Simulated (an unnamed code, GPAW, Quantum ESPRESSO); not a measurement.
# Bands by layer and vacuum level of monolayer T-MnBr2, part 3 of 7

Wanted: the bands by layer, the work function or ionisation potential, and valence spectra of monolayer T-MnBr2.

unnamed code, Quantum ESPRESSO 7.5 and GPAW 26.7.0; DFT, LDA, plane-wave PAW, default files, scalar-relativistic (the session's first sound run).

So far, gap on the k-mesh (eV): step 2 (the crystal that the slab is cut from) 1.17.

## 4. Bands by layer

The main run: bands along the zone's path, the projected DOS and the planar potential.

The input, input.yaml:

```yaml
crystal:
  lattice:
    - [3.67079068, 3.0e-10, 0.0]
    - [-1.8353953402, 3.1789979807, 0.0]
    - [0.0, 0.0, 18.0087775092]
  atoms:
    - { symbol: Br, position: [0.3333333333, 0.6666666667, 0.5837185822] }
    - { symbol: Mn, position: [0.6666666667, 0.3333333333, 0.5], spin: 4.0 }
    - { symbol: Br, position: [0.0, 0.0, 0.4162814178] }
magnetization:
  spin_polarized: true
kpoints:
  mp_grid: { grid: [12, 12, 1] }
scf:
  occupations: { method: fermi_dirac, width: 0.02 }
  n_extra_bands: 8
hamiltonian:
  xc: lda
  pseudopotentials: { kind: paw }
output:
  forces: true
  write_potential: true
  volumetric_format: []
  efg: { contact_densities: true }
  dos:
    projected: true
    de: 0.05
    e_range: [-30, 12]
    method: { smearing: { sigma: 0.12, scheme: gaussian } }
  eigenstates:
    kpoints:
      - [0.33333333, 0.33333333, 0.0]
      - [0.31666667, 0.31666667, 0.0]
      - [0.3, 0.3, 0.0]
      - [0.28333333, 0.28333333, 0.0]
      - [0.26666667, 0.26666667, 0.0]
      - [0.25, 0.25, 0.0]
      # [... 40 more points ...]
      - [0.36666667, 0.26666667, 0.0]
      - [0.35, 0.3, 0.0]
    e_range: [-8.0, 6.0]
    unfold:
      supercell_matrix: [[1, 0, 0], [0, 1, 0], [0, 0, 1]]
      layers:
        axis: 3
        edges: [0.194168, 0.437211, 0.466683, 0.533317, 0.562788, 0.805832]
```

Started as:

```sh
dft run input.yaml --threads 8 --pin off --max-ram 14336MiB --backend cpu --events-out ev --progress --plain --runs-dir out
```

Numbers of over 12 decimals in the logs are rounded to 6 here.

What it wrote:

```text
[...]
Crystal: 3 atoms, lattice volume = 210.152 Å³
Basis set: ecut = 420 eV, 4117 PW (Γ)
Bands: 23, of which v1, the nominal top of the filled ones, is band 15 counted from 1 (14 counted from 0)
Symmetry: 12 space group operations
[...]
k-points: 19 of 144
[...]
Starting moments: Σ|m| = 4 μB on 1 of 3 sites
[...]
SCF iter  12: F=-9230.464839 eV  HF=-9230.464839 eV  |F-HF|=2.55e-11  |Δ(HF+E_count)|=   4.59e-8  Δρ=4.52e-8 (↑9.96e-9 ↓4.52e-8)  dr2=9.19e-12  dr2_m=1.07e-12  M=5.000 μB ∫|m|=5.001 μB  ethr=3.64e-12  ⟨swp⟩=7.1  Hψ=4877  notcnv=0
SCF 1 converged in 12 iterations: F = -9230.464839 eV  dr2 = 9.19e-12
[...]
NSCF: frozen V_eff on 48 k-points
SCF converged after 12 iterations
Magnetization: 5.0000 μB (17.0000 up, 12.0000 down)
Absolute magnetization: 5.0001 μB (∫|ρ↑−ρ↓|, with the PAW one-centre terms)
[...]
Per-site moments (μB) at R_I (Å): [(0.137758, 1.072868), (4.284608, 1.072868), (0.137758, 1.072868)]
Free energy (F): -9230.464839 eV
[...]
Internal energy: -9230.464839 eV  (E = F + TS)
E sigma→0 (E₀):  -9230.464839 eV
Fermi energy:    -1.186376 eV
[...]
--- Forces (eV/Å), atoms counted from 1 ---
  atom   1  Br    -0.00000000    -0.00000000     0.06935331
  atom   2  Mn    -0.00000000     0.00000000     0.00000000
  atom   3  Br    -0.00000000     0.00000000    -0.06935331
  max |Σ_I F_I| component: 5.55e-17 eV/Å
[...]
atom   1  Br V_zz =    -1.307929   η = 0.0000   by run symmetry: allowed
[...]
atom   2  Mn V_zz =    -0.333383   η = 0.0000   by run symmetry: allowed
[...]
atom   3  Br V_zz =    -1.307929   η = 0.0000   by run symmetry: allowed
[...]
--- Band table (eV; the first three rows and the last of 38) ---
  k-point 0 ↑: bands = [... 11 lower, -4.0074, -3.6464, -3.3495, -3.3495, -1.5321, -1.5321, 1.6024, 2.7639, ... 4 higher]
  k-point 1 ↑: bands = [... 11 lower, -4.1246, -3.8226, -3.2877, -3.2659, -1.7752, -1.5758, 1.9067, 3.1457, ... 4 higher]
  k-point 2 ↑: bands = [... 11 lower, -4.0241, -3.9024, -3.2318, -3.2286, -2.1804, -1.6625, 2.5785, 3.6979, ... 4 higher]
  k-point 18 ↓: bands = [... 11 lower, -4.5511, -0.0511, 0.1327, 0.1327, 0.9689, 0.9689, 4.1737, 5.3997, ... 4 higher]
```

Elapsed: 11 s, on 8 threads of Arm Neoverse N1, shared host; peak memory 0.69 GiB; 74 s of CPU time.

This step gave:

| Quantity | Value |
| --- | --- |
| free energy | -9230.4648 eV |
| gap by band count | 0.7012 eV |
| site moments | 0.1378, 4.285, 0.1378 μB |
| zero of energy | Fermi level |
| share of occupied states in no projected shell | 0.0082 of the occupied states in the window |
| DOS at the Fermi level | 3.00e-4 states/eV/cell |

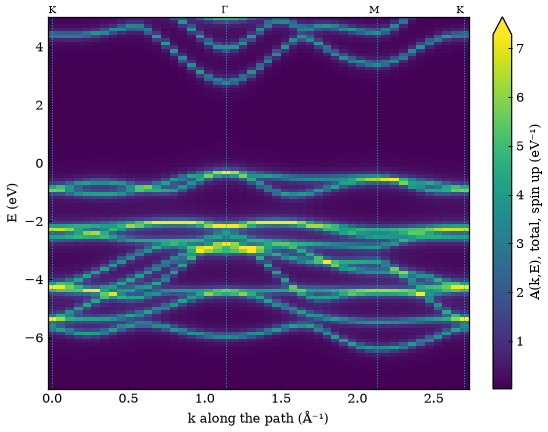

A(k,E), total, spin up over k along the path and E. Zero: Fermi level.

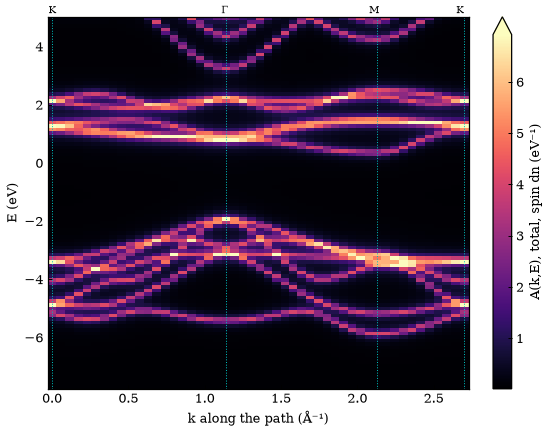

A(k,E), total, spin dn over k along the path and E. Zero: Fermi level.

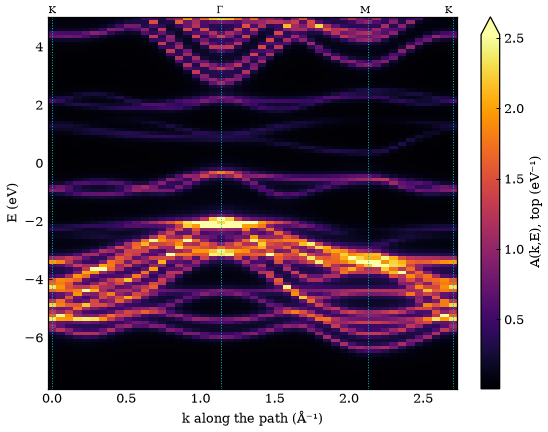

A(k,E), top over k along the path and E. Zero: Fermi level.

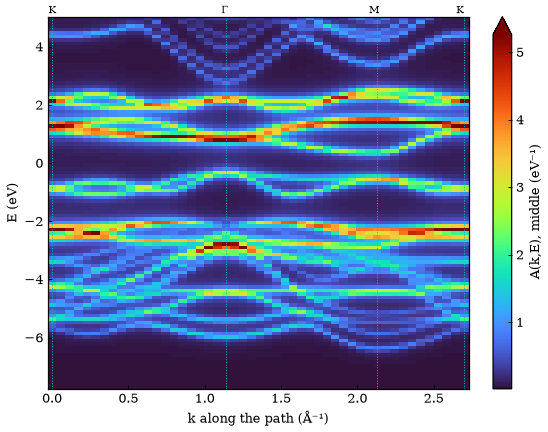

A(k,E), middle over k along the path and E. Zero: Fermi level.

Peaks of A(k,E) at the labelled points: for each region the eleven nearest the zero at most, each over 6 % of that point's highest, and the highest may be left out; weight and spread sum the levels within three half widths or 0.3 eV, so near peaks share levels. Peaks of the spectral function, the first 40 of 99 rows:

```tsv
point	weight on	E (eV)	A (1/eV)	weight near the peak	rms spread of levels (eV)
K	total	-4.84	8.708	2	0
K	total	-4.22	10.25	4	0.102
K	total	-4.06	6.055	4	0.102
K	total	-3.36	8.221	2	0
K	total	-2.56	4.6	1	0
K	total	-2.24	8.215	2	0
K	total	-0.88	7.932	2	0
K	total	1.14	5.371	3	0.087
K	total	1.32	8.687	3	0.087
K	total	2.16	8.05	2	0
K	total	4.4	4.03	1	0
K	top	-5.18	1.803	0.83	0.084
K	top	-4.84	2.596	0.599	0
K	top	-4.32	2.296	1.148	0.117
K	top	-4.24	2.418	1.148	0.117
K	top	-4.06	1.987	1.148	0.117
K	top	-3.36	2.284	0.56	0
K	top	-2.24	0.457	0.108	0
K	top	-0.88	1.194	0.302	0
K	top	1.32	0.313	0.101	0.084
K	top	2.16	0.577	0.143	0
K	top	4.4	1.003	0.25	0
K	middle	-5.36	2.124	0.614	0.069
K	middle	-4.84	1.501	0.337	0
K	middle	-4.22	3.629	0.952	0.041
K	middle	-3.36	1.853	0.438	0
K	middle	-2.56	3.618	0.805	0
K	middle	-2.24	6.559	1.611	0
K	middle	-0.88	4.479	1.128	0
K	middle	1.14	4.201	2.444	0.085
K	middle	1.32	7.223	2.444	0.085
K	middle	2.16	5.889	1.463	0
K	middle	4.4	1.303	0.321	0
Γ	total	-3.1	12.15	6	0.129
Γ	total	-2.84	12.39	6	0.129
Γ	total	-2.46	5.459	3	0.14
Γ	total	-2.16	9.553	4	0.104
Γ	total	-1.96	9.293	4	0.104
Γ	total	-0.34	8.056	2	0
Γ	total	0.82	8.878	3	0.073
```

The DOS has structure finer than the step of the table below, so its rows give means over 2 eV, whole bins alone (the curve runs from -18.1 to 6.47 eV). Peaks (eV: height): total -15.4: 7.48, -4.4: 6.29, -3.2: 5.09, -2.1: 5.11; Br 4p -5.3: 3.30, -4.4: 3.68, -3.2: 4.09, -0.6: 1.99; Mn 3d -4.4: 2.49, -2.2: 3.32, 1.4: 4.57, 2.1: 2.98; Mn 4s -5.7: 0.319, 3.6: 0.449, 4.4: 0.930, 5.3: 0.763; Mn 4p* 5.4: 3.22, 5.9: 2.88, 6.3: 3.88.

* holds the states left over by the projection beside any projected weight of its own. DOS against E, zero at the Fermi level; means over each step; values in states/eV/cell:

```tsv
E (eV)	total	Br 4p	Mn 3d	Mn 4s	Mn 4p*	Br 4s
-16	2.00	0.0127	0.0324	0.106	0.00129	1.84
-14	0.00176	4.1e-6	5.1e-5	8.8e-6	0	0.00170
-12	0	0	0	0	0	0
-10	0	0	0	0	0	0
-8	0	0	0	0	0	0
-6	1.54	1.19	0.142	0.148	0.0187	0.0388
-4	3.80	2.86	0.845	0.0221	0.0501	0.0199
-2	2.30	0.966	1.30	0.0114	0.0171	0.00651
0	1.38	0.445	0.893	0.00334	0.0339	0.00905
2	1.98	0.212	1.69	0.00970	0.0495	0.0143
4	1.11	0.150	0.00492	0.392	0.524	0.0408
```

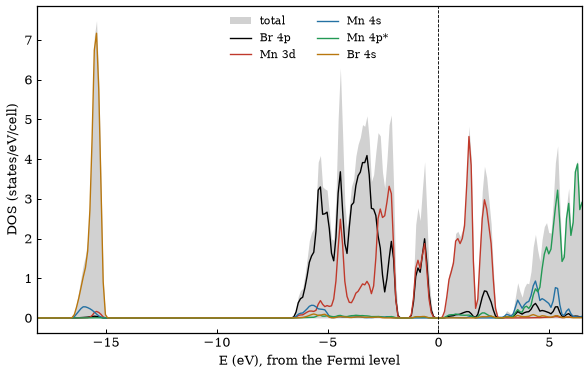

DOS against E.

Simulated valence spectra by photon energy, shown to 13 eV, since a deeper line would dwarf them at some energies; the 100 % can be that line's tail at the edge; this run's widths, added to any smearing of the DOS itself: Gaussian 0.6 eV, Lorentzian 0.05 eV plus 0.05 an eV of depth. The intensity by binding energy, zero at the Fermi level; values in % of the maximum within 13 eV:

```tsv
binding energy (eV)	21.2 eV	150 eV	1486.7 eV	5950 eV
0	5.89	6.01	5.75	5.12
2	44.3	65.3	40.9	30.4
4	81.6	43.1	81.6	81.0
6	29.1	10.1	31.9	35.4
8	1.19	0.624	1.57	2.01
10	0.428	0.327	1.06	1.79
12	-	0.375	1.75	3.56
```

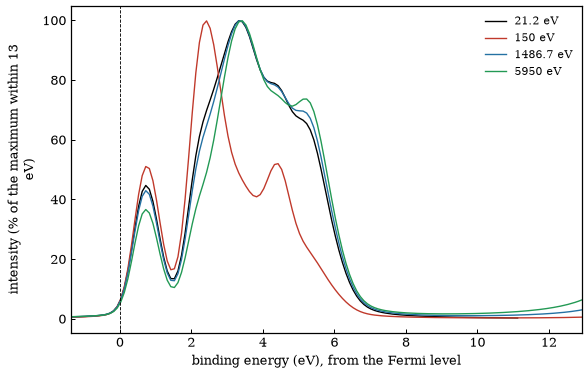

Intensity, plotted against binding energy.

Maxima picked by a test of local sharpness, so broad peaks and shoulders can be missing; peaks within 0.45 eV of a curve's cut are left out. Valence peaks, by row:

```tsv
photon energy (eV)	binding energy (eV)	height (% of the maximum within 13 eV)	main shell	its share (%)
21.2	3.35	100	Br 4p	88.87
21.2	0.75	44.77	Br 4p	67.9
150	15.5	12.78	Br 4s	85.52
150	4.4	52.19	Mn 3d	83.25
150	2.4	100	Mn 3d	94.66
150	0.75	51.34	Mn 3d	91.99
1487	15.5	77.72	Br 4s	97.86
1487	3.35	100	Br 4p	90.21
1487	0.75	43.03	Br 4p	71.72
5950	15.5	169.6	Br 4s	98.85
5950	5.2	73.79	Br 4p	89.32
5950	3.4	100	Br 4p	96.45
5950	0.75	36.66	Br 4p	89.82
```

From the Fermi level. Planar mean, electrostatic potential against z:

```tsv
z (Å)	planar mean, electrostatic potential (eV)
0	5.27
1	5.27
2	5.27
3	5.27
4	5.26
5	5.25
6	4.85
7	-4.38
8	-6.63
9	-8.34
10	-6.52
11	-4.56
12	4.84
13	5.25
14	5.26
15	5.27
16	5.27
17	5.27
```

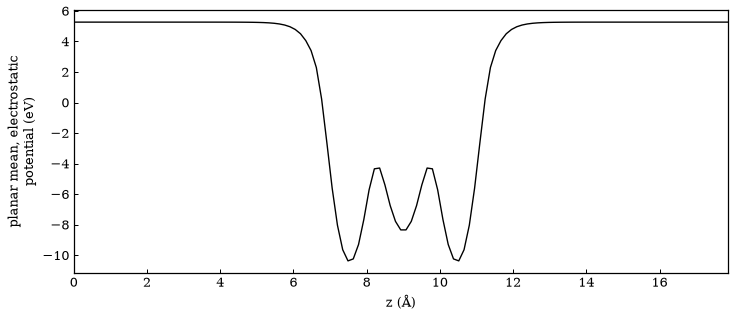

Planar mean, electrostatic potential, plotted against z.

The intensity has structure finer than the step of the table below, so its rows give means over 2 eV, whole bins alone (the curve runs from -18.1 to 1.38 eV). Peaks (eV: height): Br K-beta valence -3.7: 100.0; Br K-beta valence, E along x -3.8: 97.8; Br K-beta valence, E along y -3.8: 97.8; Br K-beta valence, E along z -3.6: 105; Br L3-N1 -15.5: 99.9.

Shapes are the site's partial DOS without matrix elements, which overweights lines from ligand s bands. Intensity against emission energy less the core level's binding energy, zero at the Fermi level; means over each step; values in % of the unpolarised maximum:

```tsv
emission energy less the core level's binding energy (eV)	Br K-beta valence	Br K-beta valence, E along x	Br K-beta valence, E along y	Br K-beta valence, E along z	Br L3-N1	Mn L-alpha
-16	2.20	2.16	2.16	2.27	74.2	1.07
-14	2.98	2.97	2.97	2.99	36.1	0.551
-12	4.50	4.54	4.54	4.43	7.63	0.317
-10	8.15	8.28	8.28	7.89	3.16	0.487
-8	19.4	20.0	20.0	18.4	1.97	1.16
-6	58.2	59.6	59.6	55.5	3.10	9.75
-4	95.6	94.1	94.1	98.7	2.55	41.1
-2	65.7	64.1	64.1	68.9	1.36	59.4
0	28.7	28.7	28.7	28.8	0.919	19.1
```

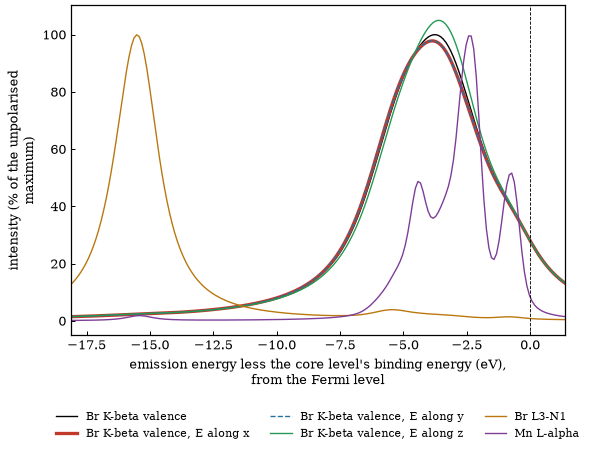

Intensity, plotted against emission energy less the core level's binding energy.

Window up to 6.5 eV. Shell moments, by row:

```tsv
element	shell	occupied states an atom	centre of occupied part (eV)	rms width of occupied part (eV)	centre up to the window's top (eV)	rms width up to the window's top (eV)
Br	4s	1.918	-15.11	2.192	-14.41	4.179
Br	4p	5.462	-3.757	1.505	-3.211	2.41
Mn	4s	0.5756	-9.185	5.182	-0.0218	7.15
Mn	4p*	0.1879	-3.886	1.925	5.14	1.995
Mn	3d	5.471	-2.933	1.916	-0.95	2.675
```

Shapes are the site's partial DOS without matrix elements, which overweights lines from ligand s bands. Emission peaks, by row:

```tsv
line	energy (eV)	height (%)
Br K-beta valence	-3.75	100
Br K-beta valence, E along x	-3.85	97.82
Br K-beta valence, E along y	-3.85	97.82
Br K-beta valence, E along z	-3.6	105
Br L3-N1	-15.5	100
Mn L-alpha	-4.4	48.95
Mn L-alpha	-2.35	100
Mn L-alpha	-0.75	51.91
```

Broadened DOS, unweighted empty DOS against E, zero at the Fermi level; read off at these points:

```tsv
E (eV)	broadened DOS, unweighted empty DOS (states/eV/cell)
-0.750	2.8e-5
-0.500	9.7e-4
-0.250	0.0147
0.000	0.113
0.250	0.453
0.500	1.07
0.750	1.74
1.000	2.37
1.250	2.83
1.500	2.57
1.750	2.17
2.000	2.45
2.075	2.54
2.250	2.34
2.500	1.37
2.750	0.476
3.000	0.188
3.250	0.269
3.500	0.488
3.750	0.717
4.000	1.01
4.250	1.42
4.500	1.78
4.750	2.10
5.000	2.52
5.250	2.89
5.500	2.80
5.750	2.65
```

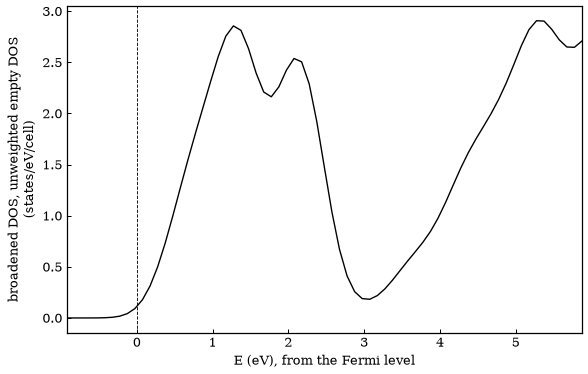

Broadened DOS, unweighted empty DOS, plotted against E.

The spectra weight each projected shell by its atomic cross section (Dirac–Hartree–Slater) and angular factor, for unpolarised light with the analyser at 45° from the beam. Broadening, on top of any smearing of the DOS itself: a Gaussian of 0.6 eV and a Lorentzian of 0.05 eV plus 0.05 times the binding energy (full widths), Fermi edge at 300 K. Each atom is damped by exp[−depth/(λ cos θ)], θ = 0° from the normal, λ from the universal curve. Curves are cut 10 eV under the photon energy, above any shell that the free atom's threshold puts out of reach, or at the lower edge of the window: 11.2 eV at 21.2 eV, 18.1 eV at 150 eV, 18.1 eV at 1486.7 eV and 18.1 eV at 5950 eV. A star in tables and legends marks shells that hold the states left over by the projection (0.8 % of the filled ones), a stand-in for orbitals that the files don't project on. Dipole terms alone, which is rough above 3 keV; no background, satellites or final-state effects.

Share of each shell in the spectrum's area (%), by photon energy:

```tsv
shell	21.2 eV	150 eV	1486.7 eV	5950 eV
Br 4s	0.0	7.0	28.2	48.1
Br 4p	80.9	13.3	59.8	49.3
Mn 3d	19.0	79.4	10.9	1.2
```

Regions along c: top from 10.1 to 14.5 Å, middle from 8.4 to 9.6 Å.

States with weight above 0.08 nearest the zero at K of the zone, within the window kept, -6.4 to 5.0 eV (levels that the program groups as degenerate share a row):

```tsv
E (eV)	weight, total	weight, top	weight, middle	spin
-4.34	1.00	0.38	0.04	up
-4.22	2.00	0.39	0.88	up
-4.05	1.00	0.38	0.04	down
-3.37	2.00	0.56	0.44	down
-2.57	1.00	0.02	0.81	up
-2.25	2.00	0.11	1.61	up
-0.89	2.00	0.30	1.13	up
1.14	1.00	0.03	0.77	down
1.32	2.00	0.07	1.68	down
2.15	2.00	0.14	1.46	down
```

States with weight above 0.08 nearest the zero at Γ of the zone, within the window kept, -6.4 to 5.0 eV (levels that the program groups as degenerate share a row):

```tsv
E (eV)	weight, total	weight, top	weight, middle	spin
-2.88	1.00	0.30	0.12	down
-2.82	2.00	0.03	1.69	up
-2.46	1.00	0.08	0.61	up
-2.16	2.00	0.75	0.09	up
-1.95	2.00	0.75	0.09	down
-0.35	2.00	0.49	0.85	up
0.81	2.00	0.05	1.59	down
0.97	1.00	0.09	0.58	down
2.21	2.00	0.26	1.35	down
2.79	1.00	0.31	0.18	up
```

States with weight above 0.08 nearest the zero at M of the zone, within the window kept, -6.4 to 5.0 eV (levels that the program groups as degenerate share a row):

```tsv
E (eV)	weight, total	weight, top	weight, middle	spin
-2.88	1.00	0.06	0.70	up
-2.50	1.00	0.00	0.94	up
-2.31	1.00	0.02	0.87	up
-0.58	1.00	0.13	0.57	up
-0.51	1.00	0.22	0.46	up
0.35	1.00	0.08	0.64	down
1.40	1.00	0.01	0.93	down
1.50	1.00	0.01	0.85	down
2.29	1.00	0.10	0.68	down
2.48	1.00	0.06	0.74	down
```

The largest force component on a free atom is 0.069 eV/Å. The relaxation held a dispersion term that this run leaves out, so the two needn't agree; the term doesn't enter the levels. At the Fermi level the DOS is 0.00 states/eV a cell, a small value.

[end of part 3 of 7]

[Logs are printed without paths, hosts, clocks, repeated set-up lines and the standing remarks that a program may print on its own settings, such as how far it seeks lower states.]

[Hosts, paths, dates, database ids (printed as entryN), source tags and the programs' standing remarks are cut or masked in the printed files.]

[Maps of the electrostatic potential energy from the unnamed code leave out the sawtooth potential of an applied field or a dipole correction, so their vacuum need not be flat; work functions include it.]
